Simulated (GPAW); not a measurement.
# Cu$_{2}$BrCl: what the fields show

```cif
data_structure
_symmetry_space_group_name_H-M 'P 1'
_symmetry_Int_Tables_number 1
_cell_length_a 3.7110
_cell_length_b 3.7110
_cell_length_c 18.1425
_cell_angle_alpha 90.000
_cell_angle_beta 90.000
_cell_angle_gamma 120.000
_cell_volume 216.38
loop_
_atom_site_label
_atom_site_type_symbol
_atom_site_fract_x
_atom_site_fract_y
_atom_site_fract_z
_atom_site_occupancy
Cu1 Cu 0.00000 0.00000 0.24840 1
Cu2 Cu 0.66667 0.33333 0.58173 1
Cu3 Cu 0.33333 0.66667 0.91506 1
Cl1 Cl 0.33333 0.66667 0.16667 1
Cl2 Cl 0.00000 0.00000 0.50000 1
Cl3 Cl 0.66667 0.33333 0.83333 1
Cu4 Cu 0.66667 0.33333 0.08494 1
Cu5 Cu 0.33333 0.66667 0.41827 1
Cu6 Cu 0.00000 0.00000 0.75160 1
Br1 Br 0.00000 0.00000 0.00000 1
Br2 Br 0.66667 0.33333 0.33333 1
Br3 Br 0.33333 0.66667 0.66667 1
```

Space group R-3m; a structure from a database of computed crystals, not necessarily the ambient phase.

Method: Kohn-Sham DFT of a periodic cell, PBE, GPAW PAW data sets (gpaw-data 1.2.1) (GPAW).

In a PAW calculation such maps are meaningful between the atoms, not at the nuclei.

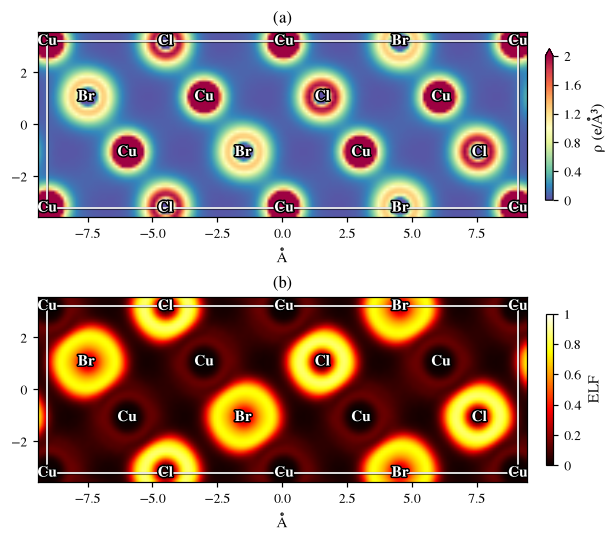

Figure 1. (a) valence electron density; (b) electron localisation function on the (110) plane of the conventional cell.

Q: Interpret the plot.

A: The section cuts through Cu, Cl and Br sites.
Cu–Cl (2.61 Å): ρ is about 0.27 e/Å³ halfway; the ELF peaks at about 0.85 in the valence shell of Cl, 0.8 Å from its nucleus, and drops to about 0.10 between the two atoms (no localised pair shows between them).
Cu–Br (2.64 Å): the density is about 0.3 e/Å³ at the midpoint; the ELF is about 0.35 at the midpoint and 0.10 at its lowest between the atoms.
Between the atoms the lowest density in this plane is 0.03 e/Å³.

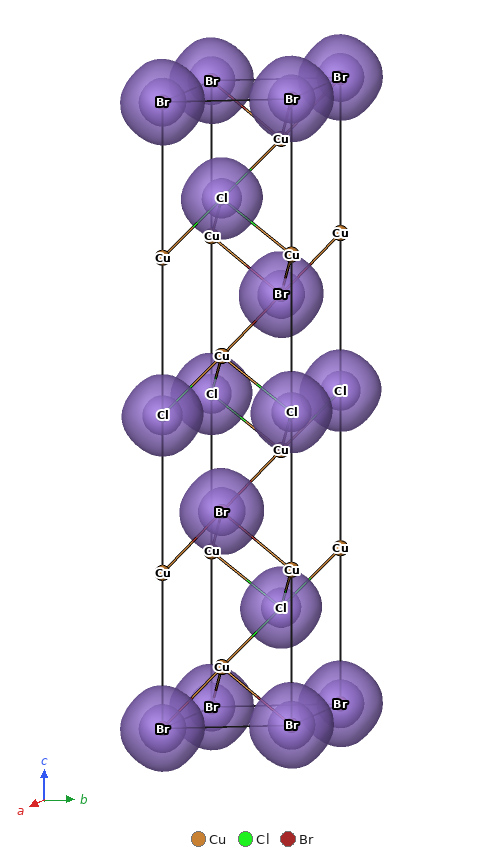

Figure 2. Isosurface of the electron localisation function at 0.65 (purple), seen slightly off an axis. Only the valence region is drawn (cores and ρ < 0.01 e/Å³ removed). Sticks mark near contacts.

Q: Describe the localisation domains.

A: The ELF exceeds this value in three regions wrapped around Br (the valence shell of each) and three regions wrapped around Cl (the valence shell of each), counted in one cell of 12 atoms. Any copies at cell faces, edges or corners count once.

Run time: the PBE single point behind this (4 atoms in its input) took 4.4 min of wall time on one thread of Arm Neoverse V1. The host was shared, so the time is rough.
